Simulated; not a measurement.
# V_O (site 1) (+2) in a 48-atom cell of ZrO2 (P2_1/c), part 2 of 2

One charge state (+2) of a vacancy in ZrO2 (P2_1/c), run in a cell of 48 host atoms with 1 O taken out.

Plane-wave PAW DFT, r2SCAN; relaxation and single points of a defect supercell at fixed charge in a uniform background.

So far: Starting point; Geometry, r2SCAN.

**3. Levels and charges at this geometry**

Level of this step: plane-wave PAW DFT, r2SCAN; single point of a charged defect supercell on the structure relaxed with r2SCAN; PAW set soft_1.

Defect states can disperse in a cell of this size, so the energy is taken again at a 2×2×2 shifted mesh, on the relaxed structure. This run also reports how far each state near the gap is spread.

The sampling is now a 2×2×2 shifted mesh.

File qp2.point/input.yaml:

```yaml
crystal:
  checkpoint: "../qp2.relax.run"
  host: checkpoint
total_charge: 2
basis:
  ecutwfc: 500
  xc_grid: 2
hamiltonian:
  xc: r2scan
  pseudopotentials: { kind: paw, paw: { folder: soft_1 } }
kpoints:
  mp_grid: { grid: [2, 2, 2], shift: [0.5, 0.5, 0.5] }
scf:
  occupations: { method: fermi_dirac, width: 0.01 }
  max_iter: 60
output:
  forces: true
  eigenvalues: true
  charged_corrections:
    epsilon: [[5.41, 0.0, 0.17], [0.0, 5.46, 0.0], [0.17, 0.0, 5.06]]
    static_epsilon: [[24.57, 0.0, 1.56], [0.0, 22.75, 0.0], [1.56, 0.0, 17.9]]
    defect_position: [0.382361, 0.536245, 0.396512]
  eigenstates: { localisation: true }
  populations: true
  band_densities: [{ bands: [v1, v1] }, { bands: [c1, c1] }]
  write_density: true
  write_potential: true
  volumetric_format: npy
checkpoint:
  read: "../qp2.relax.run"
  write: "../qp2.point.run"
  compress: false
  write_wavefunctions: false
  write_every: 100000
```

Launch:

```bash
dft run input.yaml --threads 4 --pin off --max-ram 7536MiB --backend cpu --events-out ev --progress --plain --runs-dir out
```

Numbers of over 12 decimals in the logs are rounded to 6 here.

The log of the run:

```text
[...]
crystal.checkpoint: the structure is that of <dir>, a `relax` run, at its step 5: its result, under r2scan at a charge of 2 e; 47 atoms read, 0 with a starting moment; crystal.structure_sha256 for this input is
[...]
Crystal: 47 atoms, lattice volume = 566.380 Å³
Basis set: ecut = 500 eV, 14407 PW (Γ), exchange–correlation on 144×128×144 points (8 copies of the dense FFT grid, shifted against one another)
Bands: 235, of which v1, the nominal top of the filled ones, is band 188 counted from 1 (187 counted from 0)
Symmetry: 1 space group operations
[...]
k-points: 4 of 8 (time reversal used)
[...]
Stability of the state it starts from, as read at its close in the unpolarized treatment: not read negative (Ritz values of 1 − χ₀K, real part plus size of imaginary part, from 0.96 to 1.6, by its mixing steps under no symmetry)
[...]
SCF iter   6: F=-84865.264438 eV  HF=-84865.264438 eV  |F-HF|=2.60e-9  |Δ(HF+E_count)|=   2.57e-8  Δρ=1.41e-6  dr2=1.00e-8  dr2_τ=1.26e-9  ethr=2.66e-11  ⟨swp⟩=10.0  Hψ=5814  notcnv=0
SCF 1 converged in 6 iterations: F = -84865.264438 eV  dr2 = 1.00e-8
[...]
SCF converged after 6 iterations
Free energy (F): -84865.264438 eV
[...]
Internal energy: -84865.264438 eV  (E = F + TS)
E sigma→0 (E₀):  -84865.264438 eV
Fermi energy:    11.676516 eV
[...]
--- Forces (eV/Å), atoms counted from 1 ---
  atom   1  Zr     0.00445436    -0.01009932     0.00474829
  atom   2  Zr     0.00180213     0.00466219    -0.00981017
  [... 3 atoms left out ...]
  atom   6  Zr    -0.01428974     0.00294774     0.02058228
  [... 4 atoms left out ...]
  atom  11  Zr    -0.00690298    -0.00726899    -0.00700033
  [... 1 atom left out ...]
  atom  13  Zr    -0.00328741    -0.00316240    -0.00319220
  [... 7 atoms left out ...]
  atom  21  O      0.00315116    -0.00254493     0.00450097
  [... 3 atoms left out ...]
  atom  25  O     -0.00412461     0.00608368     0.01214810
  [... 2 atoms left out ...]
  atom  28  O     -0.00007403     0.00695216     0.00031775
  atom  29  O      0.00482418     0.02071077    -0.00127468
  [... 1 atom left out ...]
  atom  31  O      0.00752645     0.00329084     0.00323716
  [... 11 atoms left out ...]
  atom  43  O      0.00884389    -0.00419508    -0.01121982
  [... 4 atoms left out ...]
  max |Σ_I F_I| component: 1.09e-3 eV/Å
[...]
F Makov-Payne    = n/a  (the rows are of the electrons' constant alone; dft place-levels tells what screens the charge)
[...]
--- Band table (eV) ---
[...]
[... further k-points left out ...]
--- Löwdin populations: 47 sites ---
  site symbol       q [e]
     0     Zr     10.4079
     1     Zr     10.4385
  [... 3 atoms left out ...]
     5     Zr     10.4438
  [... 4 atoms left out ...]
    10     Zr     10.4347
  [... 1 atom left out ...]
    12     Zr     10.4369
  [... 7 atoms left out ...]
    20      O      6.7185
  [... 3 atoms left out ...]
    24      O      6.7615
  [... 2 atoms left out ...]
    27      O      6.7698
    28      O      6.7736
  [... 1 atom left out ...]
    30      O      6.7444
  [... 11 atoms left out ...]
    42      O      6.6905
  [... 4 atoms left out ...]
  spilling = 0.004062 (of n_electrons = 376.000000)
--- Band densities, each state counted as filled ---
  window                                       electrons  max residual (eV)  cut levels
  bands: [v1, v1]                               2.000000             1.2e-9           0
  bands: [c1, c1]                               2.000000             1.0e-4           0
```

The job ended after 78 s (4 threads of Arm Neoverse V1, shared host; peak memory 3.3 GiB).

Under r2SCAN at a 2×2×2 shifted mesh the largest force component on this structure is 0.02 eV/Å.

From eigenstates.tsv, first k-point; energies on the run's zero. The participation number counts the atoms that a state is spread over, of 47; bands count from 0.

| spin | band | energy (eV) | occupation | participation | largest share on | share |
| --- | --- | --- | --- | --- | --- | --- |
| both | 182 | 9.315 | 2.00 | 25.0 | O19 | 0.09 |
| both | 183 | 9.339 | 2.00 | 29.2 | O43 | 0.08 |
| both | 184 | 9.463 | 2.00 | 19.7 | O23 | 0.11 |
| both | 185 | 9.508 | 2.00 | 13.4 | O47 | 0.18 |
| both | 186 | 9.544 | 2.00 | 16.2 | O43 | 0.13 |
| both | 187 | 9.603 | 2.00 | 10.5 | O19 | 0.22 |
| both | 188 | 13.594 | 0.00 | 11.7 | Zr11 | 0.17 |
| both | 189 | 14.262 | 0.00 | 30.2 | Zr7 | 0.07 |
| both | 190 | 14.377 | 0.00 | 28.6 | Zr5 | 0.07 |
| both | 191 | 14.580 | 0.00 | 24.1 | Zr5 | 0.10 |
| both | 192 | 14.616 | 0.00 | 27.3 | Zr5 | 0.09 |

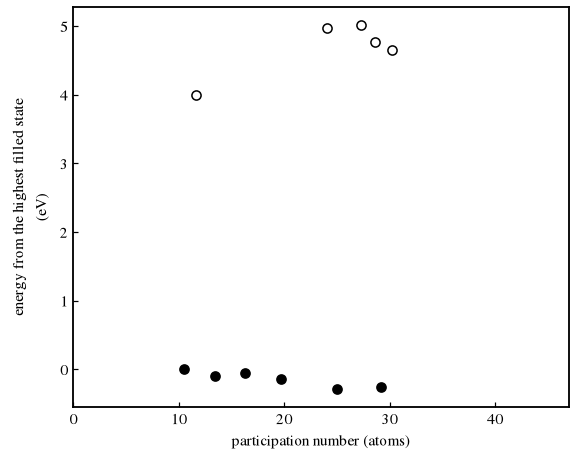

States next to the filling edge at the first k-point: energy against spread. Filled marks are occupied, open marks empty.

Under r2SCAN at the first k-point of a 2×2×2 shifted mesh, the highest filled state is spread over 11 of 47 atoms, and the lowest empty one, 3.99 eV above it, is spread over 12 of 47 atoms.

Valence electrons by atom (Löwdin), nearest atoms first, with the excess over far atoms of the same element, which can also hold differences between inequivalent host sites (the log counts sites from 0):

```
atom  distance from the centre (Å)  electrons  excess
 O29                          2.26      6.774   0.073
 O21                          2.31      6.718   0.018
 Zr2                          2.36     10.438   0.038
Zr11                          2.38     10.435   0.034
 Zr6                          2.41     10.444   0.043
Zr13                          2.44     10.437   0.036
 O28                          2.53      6.770   0.069
 O25                          2.56      6.762   0.061
```

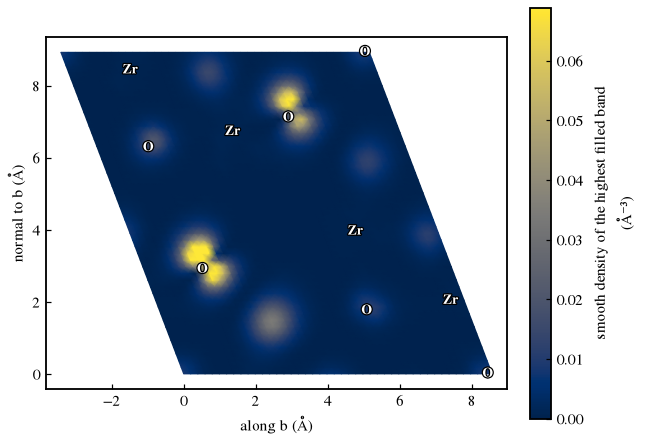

Smooth density of the highest filled band in the bc plane at fractional x = 0.382, through the centre, with atoms of Zr and O within 0.45 Å of it.

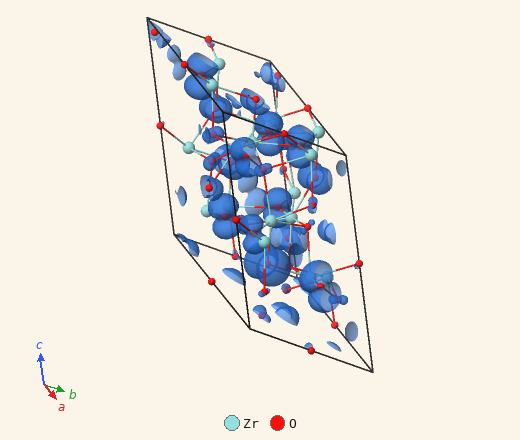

Surface of smooth density of the highest filled band = 0.012 Å⁻³, which holds about 70 % of the integral of its size. Bonds to atoms that aren't drawn are left out.

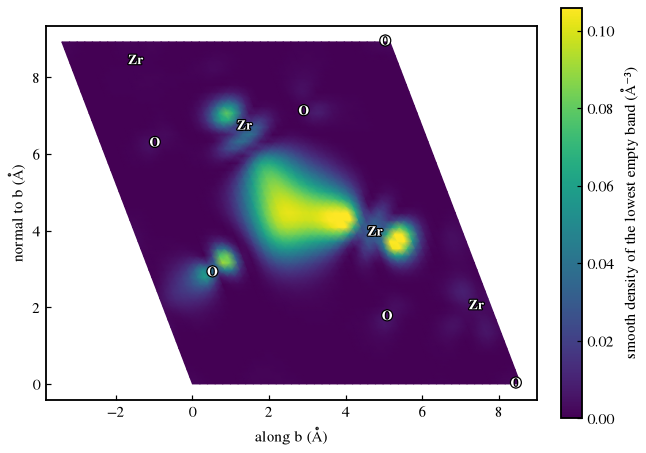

Smooth density of the lowest empty band in the bc plane at fractional x = 0.382, through the centre, with atoms of Zr and O within 0.45 Å of it.

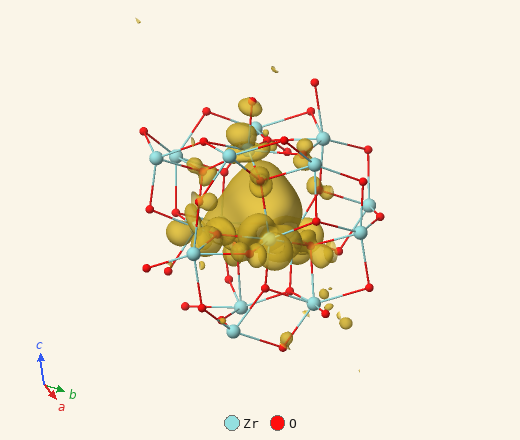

Surface of smooth density of the lowest empty band = 0.012 Å⁻³, which holds about 70 % of the integral of its size. Atoms within 5.5 Å of the centre are drawn.

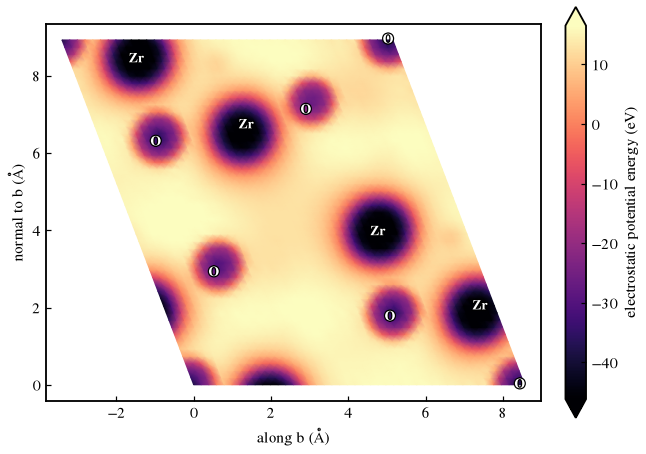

Electrostatic potential energy in the bc plane at fractional x = 0.382, through the centre, with atoms of Zr and O within 0.45 Å of it. With pseudopotentials it is smooth inside the atoms' cores, unlike the true potential.

From the caveats of place-levels on the r2SCAN run of this state at a 2×2×2 shifted mesh, each cut to its opening words:

- charge +2: it parts from the run at its places by a charge that spreads by about 1.4 Å along one vector (1.2 Å or more is wide), by its potential at epsilon [[5.41, 0, [...]
- charge +2: its alignment with the host at atomic sites is doubtful: the mean over the far sites moves by -0.0609 eV from their farther parts to their nearer, more than [...]
- charge +2: its displacements don't fall off away from the defect: farther atoms stand 0.051 Å off the host's places

**4. Results**

* charge: +2
* total moment: none, the run has no spin polarisation
* energy gained in the first finished relaxation of this state as set up: 3.76 eV, from the randomly displaced start
* largest displacement from the ideal sites: 0.34 Å
* atoms nearest to the centre: O 2.26, O 2.31, Zr 2.36, Zr 2.38, Zr 2.41, Zr 2.44 Å
* highest filled state at the first k-point: spread over 11 of 47 atoms
* lowest empty state at the first k-point: 3.99 eV above it, spread over 12 of 47 atoms

What this shows: At charge +2 the cell relaxes by 3.76 eV from its start (a figure that depends in part on that start) in its first finished relaxation; after the last one (r2SCAN) atoms stand up to 0.34 Å from the ideal sites; at the first k-point the highest filled state is spread over 11 of 47 atoms and the lowest empty one lies 3.99 eV above it. place-levels (r2SCAN) holds charge +2 at 0 μB, and puts (+2/+1) at 2.60 eV above the valence top, with a gap of 4.16 eV. The energy fell by 3.760 eV from the randomly displaced start; against the sites as typed, O29 ends farthest off, by 0.34 Å, once the mean shift is taken out. Against a neutral run at the same places, place-levels reads the difference in charge as wide (1.36 Å where it is widest against the cell, wide from 1.17 Å); the carrier so read can be that of either run. Limits: the images are only 8.6 Å apart; r2SCAN makes the gap too small and tends to spread out bound carriers.

[Logs are printed without paths, hosts, clocks, repeated set-up lines and the standing remarks that a program may print on its own settings, such as how far it seeks lower states.]

[Hosts, paths, dates, database ids (printed as entryN), source tags and the programs' standing remarks are cut or masked in the printed files.]

[A defect's name tells the site on which it was built; relaxed atoms can leave that site.]

[For some hosts the program warned that the k-mesh of the response run may be too coarse for force constants and the static dielectric constant; such warnings are not shown here.]
